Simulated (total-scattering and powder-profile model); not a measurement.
# EuAs₃: how vibrations blur the distances

EuAs₃ (space group P1̄, No. 2); a = 5.884 Å, b = 6.004 Å, c = 6.072 Å, α = 79.2°, β = 71.1° and γ = 75.5° (computed by DFT). G(r) was computed for X-rays from the same positions with three strengths of thermal motion, and cut at Q = 24 Å⁻¹.

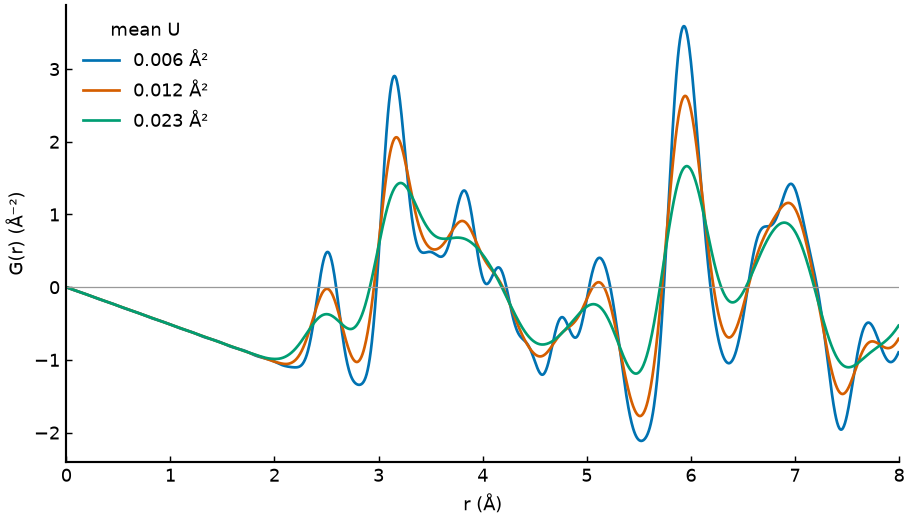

The highest peak shown, at 5.93 Å, sinks from 3.6 to 1.7 Å⁻² as the mean square displacement of the atoms (along one direction) goes from 0.006 to 0.023 Å². A pair's distance spreads by the displacements of both atoms, so its peak has the variance Uᵢ + Uⱼ; the number of pairs, and with it the area, stays. The model lets near neighbours move partly together, which keeps the first peaks sharper than the far ones. The run says nothing on whether this crystal structure is the stable one.
